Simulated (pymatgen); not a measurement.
# KCr₅Se₈: powder lines when the lattice is scaled

KCr₅Se₈ in the monoclinic space group C2/m, a = 18.976 Å, b = 3.695 Å, c = 9.112 Å and β = 105.0° (computed by DFT). Kinematic patterns for Cu Kα radiation (1.5418 Å), computed for this cell and for copies with all axes scaled by −1.0 % and +0.5 %.

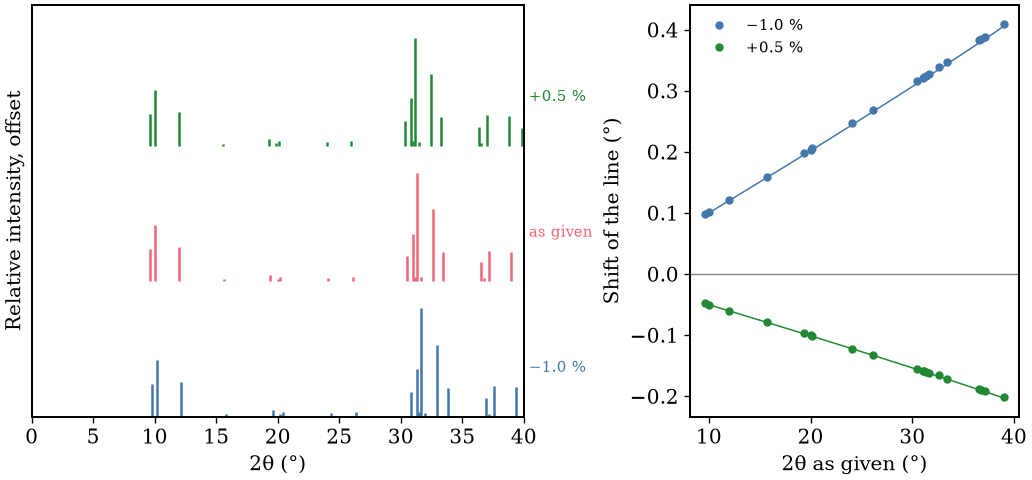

When every axis shrinks by 1.0 %, (200) at 9.65° moves by 0.10° and (313̄) at 38.98° by 0.41°. Differentiating Bragg's law gives Δ(2θ) = −2 tan θ · Δd/d (the curves on the right), so the same strain shifts lines at high angles most. That's why lattice constants are best taken from them. Whether KCr₅Se₈ takes this structure at room conditions isn't tested here.

Run times and hardware (pymatgen, X-ray powder pattern, KCr5Se8): 3 runs, 1.2 s each, on 1 thread of Arm Neoverse V2, shared host.
